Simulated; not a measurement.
# Si: a test of stability by relaxation

Aim: for Si, relax the cell and disturb the structure and relax it again.

Program: an electronic-structure code. Level of theory: DFT LDA, scalar-relativistic, plane waves, PAW. These are calculated values, not measurements.

## Step 1: The system as given

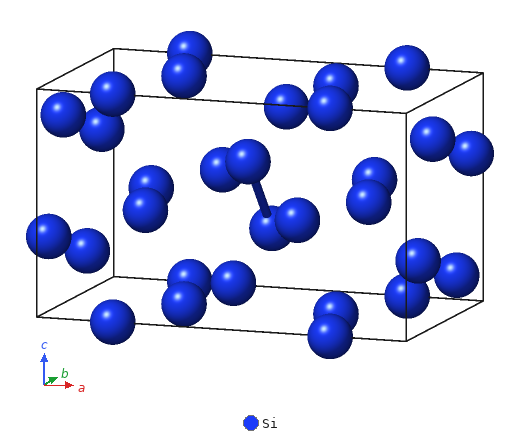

Start, viewed slightly off an axis; silicon blue. Atoms on the faces are drawn again on the opposite ones. The cell drawn here is the conventional one.

As a file:

```
Si
1.0
     4.37522   -2.57734    0.00000
     4.37522    2.57734    0.00000
     0.00000    0.00000    5.18307
Si
8
Direct
  0.65562 0.34438 0.82587
  0.34438 0.65562 0.17413
  0.84438 0.15562 0.32587
  0.15562 0.84438 0.67413
  0.70571 0.70571 0.50000
  0.20572 0.20572 0.00000
  0.29429 0.29429 0.50000
  0.79429 0.79429 0.00000
```

The structure comes from the Materials Project (structure only).

## Step 2: Probe: one point at the start

Contents of input.yaml:

```yaml
crystal:
  lattice:
    - [4.375222, -2.577344, 0.0]
    - [4.375222, 2.577344, 0.0]
    - [0.0, 0.0, 5.183067]
  atoms:
    - { symbol: Si, position: [0.65562, 0.34438, 0.82587] }
    - { symbol: Si, position: [0.34438, 0.65562, 0.17413] }
    - { symbol: Si, position: [0.84438, 0.15562, 0.32587] }
    - { symbol: Si, position: [0.15562, 0.84438, 0.67413] }
    - { symbol: Si, position: [0.705715, 0.705715, 0.5] }
    - { symbol: Si, position: [0.205715, 0.205715, 0.0] }
    - { symbol: Si, position: [0.294285, 0.294285, 0.5] }
    - { symbol: Si, position: [0.794285, 0.794285, 0.0] }
basis:
  ecutwfc: 420
kpoints:
  mp_grid: { grid: [4, 4, 4] }
hamiltonian:
  xc: lda
scf:
  occupations: { method: gaussian, width: 0.1 }
output:
  forces: true
  stress: true
  eigenvalues: true
```

Launch:

```bash
$ dft run input.yaml --threads 2 --pin off --max-ram 5120MiB --backend cpu --events-out ev --progress --plain --runs-dir out
```

The log of the run (excerpt; [...] marks lines left out):

```text
[...]
SCF converged after 6 iterations
Free energy (F): -4866.363641 eV
[...]
E sigma→0 (E₀):  -4866.354631 eV
Entropy (-TS):   -0.018020 eV (-2.253 meV/atom)
Fermi energy:    10.145549 eV
[...]
--- Forces (eV/Å), atoms counted from 1 ---
  atom   1  Si     0.00000000     0.01873271    -0.01064905
  atom   2  Si    -0.00000000    -0.01873271     0.01064905
  atom   3  Si     0.00000000    -0.01873271    -0.01064905
  atom   4  Si     0.00000000     0.01873271     0.01064905
  atom   5  Si    -0.03578470    -0.00000000     0.00000000
  atom   6  Si    -0.03578470     0.00000000    -0.00000000
  atom   7  Si     0.03578470     0.00000000     0.00000000
  atom   8  Si     0.03578470     0.00000000    -0.00000000
[...]
--- Stress (GPa, compression-positive) ---
       -0.149032       0.000000       0.000000
        0.000000      -3.918238       0.000000
        0.000000       0.000000      -4.339698
  P = ⅓ Tr σ = -2.8023 GPa (-28.023 kbar)
--- Band table (eV; the first three rows and the last of 21) ---
  k-point 0: bands = ["-4.0031", "1.0548", "1.5502", "2.6080", "2.9845", "3.0838", "3.3015", "3.5622", "4.1986", "7.6688", "7.7251", "7.9515", "8.0028", "8.0265", "8.0296", "8.4405", "8.5221", "8.5637", "8.9483", "9.0671", "11.0364", "15.9812", "16.0830", "16.6256"]
[...]
```

It took 1.4 s on 2 threads of AMD EPYC 7R43 (Zen 3), shared host; peak memory 0.39 GiB.

Read-out: pressure -2.8 GPa, largest force 0.04 eV/Å, gap on this mesh none (metal). The gap decides the next run's mesh: 8×8×8 points.

## Step 3: Relaxing cell and atoms

input.yaml: that of step 2 with these lines changed.

```diff
@@ -17,3 +17,3 @@
 kpoints:
-  mp_grid: { grid: [4, 4, 4] }
+  mp_grid: { grid: [8, 8, 8] }
 hamiltonian:
@@ -26 +26,6 @@
   eigenvalues: true
+relax:
+  adjacent_minimum: "off"
+  f_tol: 0.005
+  max_steps: 80
+  cell: { stress_tol: 0.05 }
```

Launch:

```bash
$ dft run input.yaml --threads 2 --pin off --max-ram 5120MiB --backend cpu --events-out ev --progress --plain --runs-dir out
```

The log of the run:

```text
Warning: RAYON_NUM_THREADS=2 ignored (pool sized by the plan → 2); use --threads N
Engine: dft, x86_64-unknown-linux-gnu
Pseudopotentials: kind: paw
Pseudopotential: Si, paw, valence charge 4, recommended cutoff 420 eV (normal), Si.paw
Functional definition: SPW92
  exchange = slater_x
  correlation = pw_c
Crystal: 8 atoms, lattice volume = 116.893 Å³
Basis set: ecut = 420 eV, 2287 PW (Γ)
Bands: 24, of which v1, the nominal top of the filled ones, is band 16 counted from 1 (15 counted from 0)
Symmetry: 8 space group operations
Space group: Cmce (ITA 64), of the structure as read, at distance tolerance 4.9e-5 Å
k-points: 105 of 512
Non-local potential: Si, projectors of the file, l = 0: 2, l = 1: 2, l = 2: 2
PAW form: soft (Blöchl's): semilocal exchange-correlation on the pseudo side does not see the compensation charge
PAW frozen core: Si, regenerated for the run's functional, and the local potential with it (the file was generated under x = pbe(κ = 0.804, μ = 0.2195149727645171), c = pbe(β = 0.06672455060314922))
PAW one-centre angular grid: Si, 110 points (default); XC on 64 Gauss nodes
Initial density: superposition of atomic densities (neutral atoms: chi_scale 0, normalization atom), corrected by the library's trained network
Initial wavefunctions: pseudopotential atomic-orbital guess
Functional: x = slater, c = lda
SCF iter   1: F=—  HF=-4866.412151 eV  |F-HF|=—  |Δ(HF+E_count)|=         —  Δρ=5.12e-3  dr2=2.64e-2  ethr=1.77e-3  ⟨swp⟩=6.8  Hψ=14269  notcnv=0
preconditioner: auto → Kerker (q_TF=auto, 2.198 Å⁻¹)  [metal: Δε(μ)=0.024 eV  Ē_g=7.948 eV  σ=0.100 eV  W_gap=0.13  n_scr=20 (ndim 8)  ℏωp=19.4 eV  f_vac=0.000  D(μ)=3.14/eV (n_scr^D=20)]
SCF iter   2: F=—  HF=-4866.405912 eV  |F-HF|=—  |Δ(HF+E_count)|=   6.24e-3  Δρ=2.95e-3  dr2=9.16e-3  ethr=8.25e-5  ⟨swp⟩=1.0  Hψ=3367  notcnv=0
SCF iter   3: F=—  HF=-4866.402411 eV  |F-HF|=—  |Δ(HF+E_count)|=   3.50e-3  Δρ=3.02e-4  dr2=1.13e-4  ethr=2.86e-5  ⟨swp⟩=2.0  Hψ=3989  notcnv=0
SCF iter   4: F=—  HF=-4866.402370 eV  |F-HF|=—  |Δ(HF+E_count)|=   4.17e-5  Δρ=5.58e-5  dr2=2.09e-6  ethr=3.53e-7  ⟨swp⟩=2.2  Hψ=4026  notcnv=0
SCF iter   5: F=—  HF=-4866.402371 eV  |F-HF|=—  |Δ(HF+E_count)|=   1.18e-6  Δρ=6.18e-6  dr2=3.25e-8  ethr=6.54e-9  ⟨swp⟩=2.4  Hψ=4034  notcnv=0
SCF iter   6: F=-4866.402371 eV  HF=-4866.402371 eV  |F-HF|=2.92e-10  |Δ(HF+E_count)|=  8.38e-10  Δρ=8.01e-7  dr2=8.28e-10  ethr=1.01e-10  ⟨swp⟩=6.4  Hψ=9796  notcnv=0
SCF 1 converged in 6 iterations: F = -4866.402371 eV  dr2 = 8.28e-10
relax step   1: F+E_penalty+E_count = -4866.40237088 eV  Δ(F+E_penalty+E_count) = +0.000e0 eV  max|allowed force component| = 5.246e-2 eV/Å  Δτ_max = 0.0000 Å  P = -3.326 GPa  Ω = 116.893 Å³  (6 SCF iters, dr2 threshold 1.00e-7 eV, accepted)
Crystal: 8 atoms, lattice volume = 113.591 Å³
Basis set: ecut = 420 eV, 2195 PW (Γ)
Initial density: handed on by an earlier stage of this run
Initial wavefunctions: those handed on with the density
iter 1 solved again at ethr=3.89e-6 eV; its pass at ethr=3.10e-3 eV (dr2=1.24e-3 eV) is discarded
SCF iter   1: F=—  HF=-4866.448804 eV  |F-HF|=—  |Δ(HF+E_count)|=         —  Δρ=1.09e-3  dr2=1.24e-3  ethr=3.89e-6  ⟨swp⟩=2.2  Hψ=16596  notcnv=0
preconditioner: auto → Kerker (q_TF=auto, 2.209 Å⁻¹)  [metal: Δε(μ)=0.018 eV  Ē_g=8.100 eV  σ=0.100 eV  W_gap=0.10  n_scr=20 (ndim 8)  ℏωp=19.7 eV  f_vac=0.000  D(μ)=3.00/eV (n_scr^D=20)]
SCF iter   2: F=—  HF=-4866.448459 eV  |F-HF|=—  |Δ(HF+E_count)|=   3.45e-4  Δρ=6.58e-4  dr2=4.43e-4  ethr=3.87e-6  ⟨swp⟩=1.0  Hψ=2520  notcnv=0
SCF iter   3: F=—  HF=-4866.448301 eV  |F-HF|=—  |Δ(HF+E_count)|=   1.57e-4  Δρ=4.97e-5  dr2=2.15e-6  ethr=1.38e-6  ⟨swp⟩=2.1  Hψ=4215  notcnv=0
SCF iter   4: F=-4866.448301 eV  HF=-4866.448301 eV  |F-HF|=1.28e-8  |Δ(HF+E_count)|=   7.10e-7  Δρ=6.14e-6  dr2=3.75e-8  ethr=2.50e-9  ⟨swp⟩=6.1  Hψ=11512  notcnv=0
SCF 2 converged in 4 iterations: F = -4866.448301 eV  dr2 = 3.75e-8
relax step   2: F+E_penalty+E_count = -4866.44830072 eV  Δ(F+E_penalty+E_count) = -4.593e-2 eV  max|allowed force component| = 2.407e-2 eV/Å  Δτ_max = 0.0097 Å  P = -0.636 GPa  Ω = 113.591 Å³  energy of the carried Pulay correction = +1.001e-3 eV  (4 SCF iters, dr2 threshold 8.00e-7 eV, accepted)
Crystal: 8 atoms, lattice volume = 112.706 Å³
Basis set: ecut = 420 eV, 2187 PW (Γ)
iter 1 solved again at ethr=1.72e-6 eV; its pass at ethr=3.10e-3 eV (dr2=5.51e-4 eV) is discarded
SCF iter   1: F=—  HF=-4866.454379 eV  |F-HF|=—  |Δ(HF+E_count)|=         —  Δρ=8.07e-4  dr2=6.68e-4  ethr=1.72e-6  ⟨swp⟩=2.1  Hψ=15443  notcnv=0
preconditioner: auto → Kerker (q_TF=auto, 2.212 Å⁻¹)  [metal: Δε(μ)=0.002 eV  Ē_g=8.138 eV  σ=0.100 eV  W_gap=0.01  n_scr=20 (ndim 8)  ℏωp=19.8 eV  f_vac=0.000  D(μ)=2.76/eV (n_scr^D=20)]
SCF iter   2: F=—  HF=-4866.454238 eV  |F-HF|=—  |Δ(HF+E_count)|=   1.41e-4  Δρ=4.83e-4  dr2=2.36e-4  ethr=1.72e-6  ⟨swp⟩=1.0  Hψ=2520  notcnv=0
SCF iter   3: F=-4866.454164 eV  HF=-4866.454164 eV  |F-HF|=1.78e-7  |Δ(HF+E_count)|=   7.41e-5  Δρ=2.84e-5  dr2=6.53e-7  ethr=2.50e-9  ⟨swp⟩=5.0  Hψ=13857  notcnv=0
SCF 3 converged in 3 iterations: F = -4866.454164 eV  dr2 = 6.53e-7
relax step   3: F+E_penalty+E_count = -4866.45416424 eV  Δ(F+E_penalty+E_count) = -5.864e-3 eV  max|allowed force component| = 2.943e-2 eV/Å  Δτ_max = 0.0035 Å  P = +0.211 GPa  Ω = 112.706 Å³  energy of the carried Pulay correction = +1.274e-3 eV  (3 SCF iters, dr2 threshold 8.00e-7 eV, accepted)
[... from here on, the SCF cycles and remarks between the steps are left out ...]
relax step   4: F+E_penalty+E_count = -4866.45630767 eV  Δ(F+E_penalty+E_count) = -2.143e-3 eV  max|allowed force component| = 3.999e-2 eV/Å  Δτ_max = 0.0245 Å  P = +0.261 GPa  Ω = 112.946 Å³  energy of the carried Pulay correction = +1.200e-3 eV  (5 SCF iters, dr2 threshold 8.00e-7 eV, accepted)
relax step   5: F+E_penalty+E_count = -4866.46200321 eV  Δ(F+E_penalty+E_count) = -5.696e-3 eV  max|allowed force component| = 6.897e-2 eV/Å  Δτ_max = 0.0180 Å  P = +0.035 GPa  Ω = 113.298 Å³  energy of the carried Pulay correction = +1.091e-3 eV  (4 SCF iters, dr2 threshold 8.00e-7 eV, accepted)
relax step   6: F+E_penalty+E_count = -4866.46864545 eV  Δ(F+E_penalty+E_count) = -6.642e-3 eV  max|allowed force component| = 1.006e-1 eV/Å  Δτ_max = 0.0320 Å  P = +0.073 GPa  Ω = 113.552 Å³  energy of the carried Pulay correction = +1.013e-3 eV  (5 SCF iters, dr2 threshold 8.00e-7 eV, accepted)
relax step   7: F+E_penalty+E_count = -4866.56669584 eV  Δ(F+E_penalty+E_count) = -9.805e-2 eV  max|allowed force component| = 4.352e-1 eV/Å  Δτ_max = 0.1980 Å  P = +0.536 GPa  Ω = 115.312 Å³  energy of the carried Pulay correction = +4.758e-4 eV  (5 SCF iters, dr2 threshold 8.00e-7 eV, accepted)
relax step   8: F+E_penalty+E_count = -4866.87270314 eV  Δ(F+E_penalty+E_count) = -3.060e-1 eV  max|allowed force component| = 5.923e-1 eV/Å  Δτ_max = 0.1955 Å  P = +0.182 GPa  Ω = 117.590 Å³  energy of the carried Pulay correction = -2.075e-4 eV  (5 SCF iters, dr2 threshold 8.00e-7 eV, accepted)
relax step   9: F+E_penalty+E_count = -4867.23176452 eV  Δ(F+E_penalty+E_count) = -3.591e-1 eV  max|allowed force component| = 4.179e-1 eV/Å  Δτ_max = 0.1995 Å  P = -0.972 GPa  Ω = 119.672 Å³  energy of the carried Pulay correction = -8.206e-4 eV  (5 SCF iters, dr2 threshold 8.00e-7 eV, accepted)
relax step  10: F+E_penalty+E_count = -4867.38446795 eV  Δ(F+E_penalty+E_count) = -1.527e-1 eV  max|allowed force component| = 6.294e-1 eV/Å  Δτ_max = 0.1948 Å  P = -0.715 GPa  Ω = 119.164 Å³  energy of the carried Pulay correction = -6.719e-4 eV  (5 SCF iters, dr2 threshold 8.00e-7 eV, accepted)
relax step  11: F+E_penalty+E_count = -4867.40878405 eV  Δ(F+E_penalty+E_count) = -2.432e-2 eV  max|allowed force component| = 4.242e-2 eV/Å  Δτ_max = 0.1592 Å  P = +0.822 GPa  Ω = 115.852 Å³  energy of the carried Pulay correction = +3.124e-4 eV  (5 SCF iters, dr2 threshold 8.00e-7 eV, accepted)
relax step  12: F+E_penalty+E_count = -4867.44198848 eV  Δ(F+E_penalty+E_count) = -3.320e-2 eV  max|allowed force component| = 4.305e-2 eV/Å  Δτ_max = 0.1560 Å  P = +0.630 GPa  Ω = 117.399 Å³  energy of the carried Pulay correction = -1.509e-4 eV  (5 SCF iters, dr2 threshold 8.00e-7 eV, accepted)
relax step  13: F+E_penalty+E_count = -4867.45378543 eV  Δ(F+E_penalty+E_count) = -1.180e-2 eV  max|allowed force component| = 2.723e-2 eV/Å  Δτ_max = 0.0219 Å  P = +0.290 GPa  Ω = 117.530 Å³  energy of the carried Pulay correction = -1.897e-4 eV  (5 SCF iters, dr2 threshold 8.00e-7 eV, accepted)
relax step  14: F+E_penalty+E_count = -4867.45635948 eV  Δ(F+E_penalty+E_count) = -2.574e-3 eV  max|allowed force component| = 9.865e-4 eV/Å  Δτ_max = 0.0190 Å  P = -0.083 GPa  Ω = 118.142 Å³  energy of the carried Pulay correction = -3.710e-4 eV  (4 SCF iters, dr2 threshold 8.00e-7 eV, accepted)
relax step  15: F+E_penalty+E_count = -4867.45643090 eV  Δ(F+E_penalty+E_count) = -7.142e-5 eV  max|allowed force component| = 2.446e-3 eV/Å  Δτ_max = 0.0012 Å  P = -0.031 GPa  Ω = 118.102 Å³  energy of the carried Pulay correction = -3.593e-4 eV  (3 SCF iters, dr2 threshold 7.03e-8 eV, accepted)
relax step  16: F+E_penalty+E_count = -4867.45823958 eV  Δ(F+E_penalty+E_count) = -1.809e-3 eV  max|allowed force component| = 2.629e-3 eV/Å  Δτ_max = 0.0000 Å  P = -0.010 GPa  Ω = 118.102 Å³  stress off target by 6.46e-2 GPa  SCF on the basis re-selected at this cell (its energy is not comparable with the rows above)  (4 SCF iters)
relax step  17: F+E_penalty+E_count = -4867.45824963 eV  Δ(F+E_penalty+E_count) = -1.005e-5 eV  max|allowed force component| = 3.450e-4 eV/Å  Δτ_max = 0.0004 Å  P = +0.001 GPa  Ω = 118.094 Å³  energy of the carried Pulay correction = +1.618e-6 eV  (3 SCF iters, dr2 threshold 1.04e-8 eV, accepted)
iter 1 solved again at ethr=1.40e-7 eV; its pass at ethr=3.10e-3 eV (dr2=4.47e-5 eV) is discarded
SCF iter   1: F=—  HF=-4867.458248 eV  |F-HF|=—  |Δ(HF+E_count)|=         —  Δρ=2.17e-6  dr2=4.56e-9  ethr=1.40e-7  ⟨swp⟩=3.1  Hψ=22050  notcnv=0
eigensolver tolerance schedule: the retry pair's looser diagonalisation over-reported the residual by 9806.75 of it (diagonalisation noise at 0.79 of the residual, at the tolerance the schedule requests for it); recorded, not acted on — ethr = c·dr2/N_el stays at c = 1.0e-1
SCF iter   2: F=—  HF=-4867.458248 eV  |F-HF|=—  |Δ(HF+E_count)|=   4.69e-7  Δρ=1.32e-6  dr2=1.73e-9  ethr=1.43e-11  ⟨swp⟩=2.4  Hψ=4350  notcnv=0
SCF iter   3: F=-4867.458248 eV  HF=-4867.458248 eV  |F-HF|=9.09e-13  |Δ(HF+E_count)|=  2.02e-10  Δρ=1.17e-7  dr2=1.26e-11  ethr=1.00e-12  ⟨swp⟩=4.3  Hψ=11548  notcnv=0
SCF 18 converged in 3 iterations: F = -4867.458248 eV  dr2 = 1.26e-11
relax step  18: F+E_penalty+E_count = -4867.45824761 eV  Δ(F+E_penalty+E_count) = +2.022e-6 eV  max|allowed force component| = 3.565e-4 eV/Å  Δτ_max = 0.0000 Å  P = +0.001 GPa  Ω = 118.094 Å³  stress off target by 9.09e-3 GPa  SCF on the basis re-selected at this cell (its energy is not comparable with the rows above)  (3 SCF iters)
basis re-selected at this cell: Δ(F+E_penalty+E_count) = +2.022e-6 eV, ΔP = +0.000 GPa vs the last step (what re-selecting the basis moved, of the pressure what is left beyond the Pulay correction that the steps carried, after the strain that the cell walked since its last selection, with what the two solves' SCF thresholds leave and, on support functions, any second-order correction that the steps lacked; it is no measure of the basis error at this ecutwfc). This SCF's stress stands 9.09e-3 GPa from its target on what of the cell is left free (relax.cell.stress_tol is 5.00e-2 GPa) and its largest allowed force component is 3.56e-4 eV/Å (relax.f_tol is 5.00e-3 eV/Å): within both
SCF converged after 3 iterations
Free energy (F): -4867.458248 eV
Harris-Foulkes:  -4867.458248 eV  (|F-HF|=9.09e-13)
Internal energy: -4867.445401 eV  (E = F + TS)
E sigma→0 (E₀):  -4867.451824 eV
Entropy (-TS):   -0.012847 eV (-1.606 meV/atom)
Fermi energy:    9.919243 eV
--- Per-component energies (eV) ---
  E_band       = 140.137880
  E_kinetic    = 334.094200
  E_local      = -18.378888  (includes V_loc(G=0)·N_el)
  E_nonlocal   = 213.524708
  E_hartree    = 9.372916
  E_xc         = -446.371666
  E_vxc        = -387.201408  (∫ρ·V_xc dr)
  E_paw        = -3886.532663  (= ΣΔE_a)
  E_vpaw       = -20.646625  (= ΣTr[D̂ρ^β])
  E_aug_tail   = 0.000049  (compensation charges beyond the density's cutoff)
  E_ewald      = -1073.828701
  E_core_change = 0.674646  (= ΣΔE_core)
  E_smearing   = -0.012847  (= −TS)
  E_closure    = 0.000000  (closes the sum)
  Σ components = -4867.458248   (vs F -4867.458248, Δ=0.00e0)
--- Forces (eV/Å), atoms counted from 1 ---
  atom   1  Si     0.00000000     0.00000309     0.00035647
  atom   2  Si     0.00000000    -0.00000309    -0.00035647
  atom   3  Si     0.00000000    -0.00000309     0.00035647
  atom   4  Si     0.00000000     0.00000309    -0.00035647
  atom   5  Si    -0.00010130     0.00000000     0.00000000
  atom   6  Si    -0.00010130     0.00000000     0.00000000
  atom   7  Si     0.00010130     0.00000000     0.00000000
  atom   8  Si     0.00010130     0.00000000     0.00000000
  max |Σ_I F_I| component: 1.08e-19 eV/Å
--- Stress (GPa, compression-positive) ---
       -0.004328       0.000000       0.000000
        0.000000       0.009089       0.000000
        0.000000       0.000000      -0.000335
  P = ⅓ Tr σ = 0.0015 GPa (0.015 kbar)
--- Band table (eV; the first three rows and the last of 105) ---
  k-point 0: bands = ["-4.0819", "0.8903", "0.8978", "2.3377", "2.6324", "2.8460", "3.1679", "4.3363", "4.5852", "7.0801", "7.1506", "7.3673", "7.4473", "7.6641", "7.8547", "7.9044", "7.9480", "8.1133", "8.1971", "11.1892", "11.5727", "14.6385", "15.4490", "16.0119"]
  k-point 1: bands = ["-4.0026", "-0.2506", "2.1540", "2.4119", "2.7170", "2.9216", "3.2408", "4.4076", "4.6563", "6.2266", "6.3184", "6.5924", "6.9097", "7.3622", "7.5675", "8.5195", "8.7728", "9.1100", "9.2949", "11.6316", "11.9994", "13.0968", "15.5153", "16.1932"]
  k-point 2: bands = ["-3.7651", "-1.2555", "2.6324", "2.9102", "3.1465", "3.4565", "3.4954", "4.6208", "4.8687", "5.3834", "5.4074", "5.6552", "5.9430", "6.7266", "6.9513", "9.8286", "9.8480", "10.4614", "10.6884", "11.3589", "12.6833", "13.0282", "15.7028", "15.8804"]
  k-point 104: bands = ["-1.2181", "-1.2181", "-0.9891", "-0.9891", "2.2858", "2.2858", "4.0256", "4.0256", "8.3394", "8.3394", "8.3774", "8.3774", "8.6910", "8.6910", "8.8135", "8.8135", "9.3675", "9.3675", "11.9834", "11.9834", "12.1216", "12.1216", "12.6115", "12.6115"]
--- Relaxed structure (16 steps of the walk, 16 accepted, 2 SCFs on fresh bases) ---
  F+E_penalty+E_count = -4867.45824761 eV   max|allowed force component| = 3.565e-4 eV/Å   (the final SCF, on the basis selected at the relaxed cell)
  cell:  # Å, volume = 118.0939 Å³
    - [4.552137107498059, -2.4347064068706143, 0.0]
    - [4.552137107498059, 2.4347064068706143, 0.0]
    - [0.0, 0.0, 5.327648361619119]
  atoms:
    - { symbol: Si, position: [0.5000003150016891, 0.4999996849983108, 0.7705063099729733] }
    - { symbol: Si, position: [0.4999996849983108, 0.5000003150016891, 0.22949369002702666] }
    - { symbol: Si, position: [0.9999996849983108, 3.150016890107743e-7, 0.27050630997297326] }
    - { symbol: Si, position: [3.150016890107743e-7, 0.9999996849983108, 0.7294936900270266] }
    - { symbol: Si, position: [0.7262158281270346, 0.7262158281270346, 0.49999999999999994] }
    - { symbol: Si, position: [0.22621582812703445, 0.22621582812703445, -2.1964066470871e-19] }
    - { symbol: Si, position: [0.27378417187296544, 0.27378417187296544, 0.49999999999999994] }
    - { symbol: Si, position: [0.7737841718729654, 0.7737841718729654, -2.1964066470871e-19] }
```

It took 1.7 min on 2 threads of AMD EPYC 7R43 (Zen 3), shared host; peak memory 0.58 GiB.

Relaxation path:

```csv
step,energy from step 1 (eV/cell),largest force component (eV/Å),pressure (GPa),volume (Å³)
1,0.0000,0.0525,-3.33,116.89
2,-0.0459,0.0241,-0.64,113.59
3,-0.0518,0.0294,0.21,112.71
4,-0.0539,0.0400,0.26,112.95
5,-0.0596,0.0690,0.04,113.30
6,-0.0663,0.1006,0.07,113.55
7,-0.1643,0.4352,0.54,115.31
8,-0.4703,0.5923,0.18,117.59
9,-0.8294,0.4179,-0.97,119.67
10,-0.9821,0.6294,-0.71,119.16
11,-1.0064,0.0424,0.82,115.85
12,-1.0396,0.0431,0.63,117.40
13,-1.0514,0.0272,0.29,117.53
14,-1.0540,0.0010,-0.08,118.14
15,-1.0541,0.0024,-0.03,118.10
16,-1.0559,0.0026,-0.01,118.10
17,-1.0559,0.0003,0.00,118.09
18,-1.0559,0.0004,0.00,118.09
```

Step 1 is the start. Steps 16, 18 each repeat the geometry before them on a plane-wave basis chosen anew, so the energy can jump there without any move.

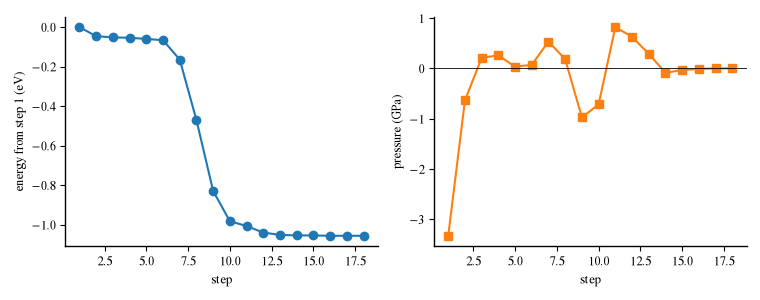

Energy and pressure along the relaxation.

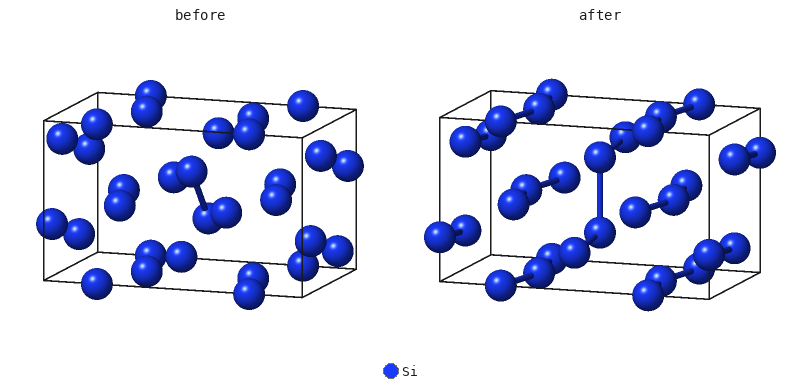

Before and after, at one scale.

Lengths and angles in the start's conventional setting:

|  | before | after | change |
| --- | --- | --- | --- |
| a (Å) | 8.750 | 9.104 | +4.0 % |
| b (Å) | 5.155 | 4.869 | -5.5 % |
| c (Å) | 5.183 | 5.328 | +2.8 % |
| volume (Å³/atom) | 14.61 | 14.76 | +1.0 % |
| shortest distance (Å) | 2.415 | 2.444 | +1.2 % |
| space group (0.01 Å) | Cmce | Fmmm | changed |

[end of part 1 of 2]
